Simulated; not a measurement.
**BNH4 (triplet): one geometry, many settings at distance B1–H4 along a hydrogen transfer = 1.429 Å**

What do other methods and options give for BNH4 (triplet) at this geometry, and how long do they take?

Computed with an electronic-structure code, Gaussian basis. Level: the settings change from run to run.

8 further runs of the same task are left out: 1 for a mislabelled method, 7 that didn't finish.

## 1. What is computed

The geometry derives from fragments relaxed apart (PBE0/def2-TZVP) and kept rigid, so it is no stationary point. A hydrogen atom is moved between rigid fragments.

6 atoms, charge 0, spin multiplicity 3.

Atoms are counted from 1 here; the program's logs count them from 0.

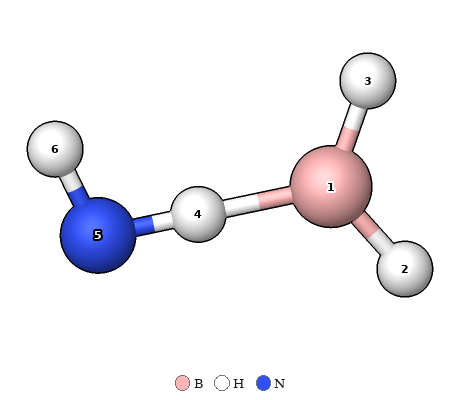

The geometry (boron pink, hydrogen white, nitrogen blue); atoms are numbered from 1 in the order of the file.

## 2. MP2 on ROHF/cc-pVDZ

in.yaml

```yaml
crystal:
  periodic: [false, false, false]
  atoms:
    - {symbol: B, position_ang: [-1.322913, 0.035086, 0.000000]}
    - {symbol: H, position_ang: [-1.919647, 1.068657, 0.000000]}
    - {symbol: H, position_ang: [-1.919647, -0.998486, 0.000000]}
    - {symbol: H, position_ang: [0.106087, 0.035086, 0.000000]}
    - {symbol: N, position_ang: [1.185087, 0.035086, 0.000000]}
    - {symbol: H, position_ang: [1.454168, -0.969141, 0.000000]}
basis:
  gaussian: {orbitals: cc-pVDZ}
magnetization: {spin_polarized: false, initial_magnetization: 2}
correlation: {method: mp2, electrons: outside_noble_gas}
```

Run with:

```console
> dft run in.yaml --threads 1 --pin off --events-out ev --progress --plain --max-ram 2393MiB
```

What it wrote:

```text
Functional definition: HF
  name "HF"
  cite "Fock, Z. Phys. 61, 126 (1930) doi:10.1007/BF01340294"
  parent pbe
  exchange = exact_x
  correlation = 0
440 factors; integrals over basis functions are off by at most 1.4e-3 eV
mean field evaluation 1: about -2210.3997 eV, gradient 1.6e1 eV
mean field evaluation 2: about -2210.3997 eV, gradient 1.6e1 eV
mean field evaluation 4: about -2211.5023 eV, gradient 2.7e0 eV
mean field evaluation 8: about -2211.5313 eV, gradient 2.9e-3 eV
mean field evaluation 16: about -2210.3037 eV, gradient 2.7e-6 eV
mean field evaluation 32: about -2210.3037 eV, gradient 2.7e-6 eV
mean field -2211.53125986 eV, -81.2722747700 hartree, gradient 3.1e-6 eV, S^2 2.000000; 9 other end points of the search recorded, 0 dependent functions left out
mean field evaluation 64: about -2210.5105 eV, gradient 1.3e1 eV
mean field evaluation 96: about -2211.8484 eV, gradient 3.4e-1 eV
2 core orbitals not correlated: weight in the atoms' cores, before any rotation towards them, 1.000 or more for the frozen orbitals, at most 0.000 for the correlated occupied ones
reference -2211.53125986 eV, -81.2722747700 hartree; 7, 5 occupied and 39, 41 virtual orbitals, 440 factors
second order -6.22952202 eV of doubles, -0.17778306 eV of singles
Total energy: -2217.93856494 eV, -81.5077388887 hartree
```

Run time: 0.69 s. Hardware: 1 thread of Intel Xeon 6975P-C, shared host.

## 3. CCSD(T) on UHF/STO-3G

in.yaml, as its differences from that of step 2:

```diff
@@ -10,4 +10,4 @@
 basis:
-  gaussian: {orbitals: cc-pVDZ}
-magnetization: {spin_polarized: false, initial_magnetization: 2}
-correlation: {method: mp2, electrons: outside_noble_gas}
+  gaussian: {orbitals: STO-3G}
+magnetization: {spin_polarized: true, initial_magnetization: 2}
+correlation: {method: ccsd_t, electrons: outside_noble_gas}
```

The command is unchanged.

What it wrote:

```text
Functional definition: HF
  name "HF"
  cite "Fock, Z. Phys. 61, 126 (1930) doi:10.1007/BF01340294"
  parent pbe
  exchange = exact_x
  correlation = 0
180 factors; integrals over basis functions are off by at most 7.0e-5 eV
mean field evaluation 1: about -2181.8987 eV, gradient 1.1e1 eV
mean field evaluation 2: about -2181.9500 eV, gradient 1.1e1 eV
mean field evaluation 4: about -2183.1871 eV, gradient 1.4e0 eV
mean field evaluation 8: about -2183.2160 eV, gradient 2.2e-2 eV
mean field evaluation 16: about -2183.1688 eV, gradient 4.2e-1 eV
mean field evaluation 32: about -2180.0209 eV, gradient 9.3e-1 eV
mean field evaluation 64: about -2180.0367 eV, gradient 4.5e-4 eV
mean field -2183.21604816 eV, -80.2317099328 hartree, gradient 2.6e-6 eV, S^2 2.029311; 2 other end points of the search recorded, 0 dependent functions left out
determinant -2183.21604816 eV, -80.2317099328 hartree, with singles and doubles -2185.57030640 eV, -80.3182273275 hartree
determinant -2181.27777413 eV, -80.1604796759 hartree, with singles and doubles -2183.94730473 eV, -80.2585831163 hartree
determinant -2180.03667144 eV, -80.1148699933 hartree, with singles and doubles -2182.26174165 eV, -80.1966398153 hartree
2 core orbitals not correlated: weight in the atoms' cores, before any rotation towards them, 1.000 or more for the frozen orbitals, at most 0.000 for the correlated occupied ones
reference -2183.21604816 eV, -80.2317099328 hartree; 7, 5 occupied and 5, 7 virtual orbitals, 180 factors
second order -1.57490265 eV of doubles, -0.00000000 eV of singles
cycle   1  -2.35406831 eV  change    1.9e-4 eV  update   4.6e-4
cycle   2  -2.35396031 eV  change    1.1e-4 eV  update   3.0e-4
cycle   3  -2.35389520 eV  change    6.5e-5 eV  update   1.8e-4
cycle   4  -2.35393768 eV  change   -4.2e-5 eV  update   6.3e-5
cycle   5  -2.35398842 eV  change   -5.1e-5 eV  update   2.7e-5
cycle   6  -2.35401570 eV  change   -2.7e-5 eV  update   1.5e-5
cycle   7  -2.35401556 eV  change    1.4e-7 eV  update   8.1e-6
cycle   8  -2.35400255 eV  change    1.3e-5 eV  update   2.7e-6
cycle   9  -2.35399865 eV  change    3.9e-6 eV  update   7.9e-7
perturbative correction -0.01411828 eV, -0.0005188371 hartree
Total energy: -2185.58416509 eV, -80.3187366248 hartree
```

Wall time 0.27 s (1 thread of Intel Xeon 6975P-C, shared host).

From the report: ⟨S²⟩ of the determinant 2.029 (pure triplet: 2.00); correlation -2.3681 eV; T1 0.010; largest double amplitude 0.06.

## 4. CCSD(T) on UHF/cc-pVDZ

in.yaml, as its differences from that of step 3:

```diff
@@ -10,4 +10,5 @@
 basis:
-  gaussian: {orbitals: STO-3G}
+  gaussian: {orbitals: cc-pVDZ}
 magnetization: {spin_polarized: true, initial_magnetization: 2}
-correlation: {method: ccsd_t, electrons: outside_noble_gas}
+correlation: {method: ccsd_t, electrons: valence}
+accuracy: high
```

The command is unchanged.

What it wrote:

```text
Functional definition: HF
  name "HF"
  cite "Fock, Z. Phys. 61, 126 (1930) doi:10.1007/BF01340294"
  parent pbe
  exchange = exact_x
  correlation = 0
1050 factors; integrals over basis functions are off by at most 3.2e-9 eV
mean field evaluation 1: about -2210.5105 eV, gradient 1.3e1 eV
mean field evaluation 2: about -2210.5105 eV, gradient 1.3e1 eV
mean field evaluation 4: about -2211.8007 eV, gradient 2.1e0 eV
mean field evaluation 8: about -2211.8497 eV, gradient 1.2e-3 eV
mean field evaluation 16: about -2211.8009 eV, gradient 2.1e0 eV
mean field evaluation 32: about -2208.0933 eV, gradient 8.4e-5 eV
mean field evaluation 64: about -2210.5483 eV, gradient 7.1e-3 eV
mean field evaluation 96: about -2206.4069 eV, gradient 7.9e0 eV
mean field evaluation 128: about -2210.5230 eV, gradient 1.1e0 eV
mean field evaluation 160: about -2204.8780 eV, gradient 9.6e0 eV
mean field evaluation 192: about -2211.7787 eV, gradient 1.5e0 eV
mean field evaluation 224: about -2208.0935 eV, gradient 4.1e-2 eV
mean field -2211.84968971 eV, -81.2839768512 hartree, gradient 8.2e-9 eV, S^2 2.027806; 7 other end points of the search recorded, 0 dependent functions left out
determinant -2211.84968971 eV, -81.2839768512 hartree, with singles and doubles -2218.98095256 eV, -81.5460459272 hartree
determinant -2210.54827696 eV, -81.2361508149 hartree, with singles and doubles -2217.88601687 eV, -81.5058077827 hartree
determinant -2209.38087357 eV, -81.1932495316 hartree, with singles and doubles -2216.55012223 eV, -81.4567145604 hartree
2 core orbitals not correlated: weight in the atoms' cores, before any rotation towards them, 1.000 or more for the frozen orbitals, at most 0.000 for the correlated occupied ones
reference -2211.84968971 eV, -81.2839768512 hartree; 7, 5 occupied and 39, 41 virtual orbitals, 1050 factors
second order -6.03579202 eV of doubles, -0.00000000 eV of singles
cycle   1  -7.13132901 eV  change   -6.6e-5 eV  update   7.2e-4
cycle   2  -7.13145460 eV  change   -1.3e-4 eV  update   4.8e-4
cycle   3  -7.13136444 eV  change    9.0e-5 eV  update   2.1e-4
cycle   4  -7.13137290 eV  change   -8.5e-6 eV  update   7.8e-5
cycle   5  -7.13145461 eV  change   -8.2e-5 eV  update   3.0e-5
cycle   6  -7.13150696 eV  change   -5.2e-5 eV  update   1.2e-5
cycle   7  -7.13150237 eV  change    4.6e-6 eV  update   5.1e-6
cycle   8  -7.13149348 eV  change    8.9e-6 eV  update   2.6e-6
cycle   9  -7.13149321 eV  change    2.7e-7 eV  update   6.6e-7
cycle  10  -7.13149346 eV  change   -2.5e-7 eV  update   2.7e-7
cycle  11  -7.13149369 eV  change   -2.3e-7 eV  update   1.0e-7
cycle  12  -7.13149366 eV  change    2.8e-8 eV  update   5.2e-8
cycle  13  -7.13149364 eV  change    1.8e-8 eV  update   3.3e-8
cycle  14  -7.13149365 eV  change   -4.3e-9 eV  update   2.2e-8
cycle  15  -7.13149355 eV  change    9.8e-8 eV  update   7.3e-8
cycle  16  -7.13149355 eV  change    5.4e-9 eV  update   2.2e-8
cycle  17  -7.13149354 eV  change    1.5e-9 eV  update   7.3e-9
cycle  18  -7.13149355 eV  change   -1.7e-9 eV  update   3.3e-9
cycle  19  -7.13149355 eV  change   -1.3e-9 eV  update   1.4e-9
perturbative correction -0.14519903 eV, -0.0053359661 hartree
Total energy: -2219.12638229 eV, -81.5513903712 hartree
```

Run time: 4.2 s. Hardware: 1 thread of Intel Xeon 6975P-C, shared host.

From the report: ⟨S²⟩ of the determinant 2.028 (pure triplet: 2.00); correlation -7.2767 eV; T1 0.015; largest double amplitude 0.04.

## 5. CASSCF(2,3)/6-31G

in.yaml, as its differences from that of step 4:

```diff
@@ -10,5 +10,6 @@
 basis:
-  gaussian: {orbitals: cc-pVDZ}
-magnetization: {spin_polarized: true, initial_magnetization: 2}
-correlation: {method: ccsd_t, electrons: valence}
-accuracy: high
+  gaussian: {orbitals: 6-31G}
+magnetization: {spin_polarized: false, initial_magnetization: 2}
+hamiltonian: {pseudopotentials: {relativity: none}}
+correlation: {active_space: {window: {electrons: 2, orbitals: 3}}}
+output: {forces: true}
```

The command is unchanged.

What it wrote:

```text
Functional definition: HF
  name "HF"
  cite "Fock, Z. Phys. 61, 126 (1930) doi:10.1007/BF01340294"
  parent pbe
  exchange = exact_x
  correlation = 0
386 factors; integrals over basis functions are off by at most 2.8e-4 eV
mean field evaluation 1: about -2209.2505 eV, gradient 1.6e1 eV
mean field evaluation 2: about -2209.2466 eV, gradient 1.6e1 eV
mean field evaluation 4: about -2210.3326 eV, gradient 2.7e0 eV
mean field evaluation 8: about -2210.3583 eV, gradient 4.0e-3 eV
mean field evaluation 16: about -2209.0795 eV, gradient 2.6e-6 eV
mean field evaluation 32: about -2208.2154 eV, gradient 1.6e-1 eV
mean field -2210.35826988 eV, -81.2291681836 hartree, gradient 6.8e-6 eV, S^2 2.000000; 5 other end points of the search recorded, 0 dependent functions left out
reference -2210.35826988 eV, -81.2291681836 hartree; 9, 7 occupied and 17, 19 virtual orbitals, 386 factors
state -2210.35826988 eV, -81.2291681836 hartree
the calculation of the forces begins
Total energy: -2210.35826988 eV, -81.2291681836 hartree
Atom 0 at    -1.322913     0.035086     0.000000 Å, force    -2.923066    -0.029691     0.000000 eV/Å
Atom 1 at    -1.919647     1.068657     0.000000 Å, force     0.337544    -0.083590    -0.000000 eV/Å
Atom 2 at    -1.919647    -0.998486     0.000000 Å, force     0.250760     0.053616     0.000000 eV/Å
Atom 3 at     0.106087     0.035086     0.000000 Å, force    -0.001241     0.213637     0.000000 eV/Å
Atom 4 at     1.185087     0.035086     0.000000 Å, force     2.378438    -0.879765    -0.000000 eV/Å
Atom 5 at     1.454168    -0.969141     0.000000 Å, force    -0.042434     0.725793     0.000000 eV/Å
Dipole moment:    -0.313964    -0.360372     0.000000 e Å
```

It took 0.39 s on 1 thread of Intel Xeon 6975P-C, shared host.

From the report: 9 determinants; active occupations 1.00, 1.00, 0.00. With so small a space the active step adds no correlation: the energy is the mean field's.

## 6. CCSD(T) on ROHF/cc-pVDZ

in.yaml, as its differences from that of step 5:

```diff
@@ -10,6 +10,5 @@
 basis:
-  gaussian: {orbitals: 6-31G}
+  gaussian: {orbitals: cc-pVDZ}
 magnetization: {spin_polarized: false, initial_magnetization: 2}
-hamiltonian: {pseudopotentials: {relativity: none}}
-correlation: {active_space: {window: {electrons: 2, orbitals: 3}}}
-output: {forces: true}
+correlation: {method: ccsd_t, electrons: outside_noble_gas}
+scf: {lower_state_search: full}
```

Launched as before.

What it wrote:

```text
Functional definition: HF
  name "HF"
  cite "Fock, Z. Phys. 61, 126 (1930) doi:10.1007/BF01340294"
  parent pbe
  exchange = exact_x
  correlation = 0
440 factors; integrals over basis functions are off by at most 1.4e-3 eV
mean field evaluation 1: about -2210.3997 eV, gradient 1.6e1 eV
mean field evaluation 2: about -2210.3997 eV, gradient 1.6e1 eV
mean field evaluation 4: about -2211.5023 eV, gradient 2.7e0 eV
mean field evaluation 8: about -2211.5313 eV, gradient 2.9e-3 eV
mean field evaluation 16: about -2211.5306 eV, gradient 2.4e-1 eV
mean field evaluation 32: about -2210.7596 eV, gradient 5.7e0 eV
mean field evaluation 64: about -2209.3655 eV, gradient 1.6e0 eV
mean field evaluation 96: about -2171.5817 eV, gradient 5.3e1 eV
mean field evaluation 128: about -2211.5310 eV, gradient 1.4e-1 eV
mean field evaluation 160: about -2204.5836 eV, gradient 4.9e0 eV
mean field evaluation 192: about -2209.1573 eV, gradient 2.0e-3 eV
mean field evaluation 224: about -2210.3034 eV, gradient 2.3e-2 eV
mean field evaluation 256: about -2211.5313 eV, gradient 7.0e-4 eV
mean field evaluation 288: about -2207.8900 eV, gradient 1.1e-3 eV
mean field evaluation 320: about -2206.4601 eV, gradient 2.9e-1 eV
mean field evaluation 352: about -2207.8900 eV, gradient 2.9e-3 eV
mean field -2211.53125986 eV, -81.2722747700 hartree, gradient 3.1e-6 eV, S^2 2.000000; 14 other end points of the search recorded, 0 dependent functions left out
mean field evaluation 384: about -2208.3041 eV, gradient 1.6e0 eV
determinant -2211.53125986 eV, -81.2722747700 hartree, with singles and doubles -2218.97416471 eV, -81.5457964784 hartree
determinant -2210.30371003 eV, -81.2271631458 hartree, with singles and doubles -2217.88307394 eV, -81.5056996321 hartree
determinant -2209.15730909 eV, -81.1850336884 hartree, with singles and doubles -2216.54558416 eV, -81.4565477894 hartree
2 core orbitals not correlated: weight in the atoms' cores, before any rotation towards them, 1.000 or more for the frozen orbitals, at most 0.000 for the correlated occupied ones
reference -2211.53125986 eV, -81.2722747700 hartree; 7, 5 occupied and 39, 41 virtual orbitals, 440 factors
second order -6.22952202 eV of doubles, -0.17778306 eV of singles
cycle   1  -7.44291263 eV  change   -7.8e-6 eV  update   9.0e-4
cycle   2  -7.44298824 eV  change   -7.6e-5 eV  update   5.9e-4
cycle   3  -7.44286631 eV  change    1.2e-4 eV  update   3.0e-4
cycle   4  -7.44288382 eV  change   -1.8e-5 eV  update   1.0e-4
cycle   5  -7.44300540 eV  change   -1.2e-4 eV  update   3.9e-5
cycle   6  -7.44307237 eV  change   -6.7e-5 eV  update   1.3e-5
cycle   7  -7.44307233 eV  change    4.7e-8 eV  update   4.4e-6
perturbative correction -0.15229641 eV, -0.0055967897 hartree
Total energy: -2219.12662859 eV, -81.5513994227 hartree
```

Wall time 2.9 s (1 thread of Intel Xeon 6975P-C, shared host).

From the report: correlation -7.5954 eV; T1 0.022; largest double amplitude 0.04.

(Part 1 of 2 ends here.)
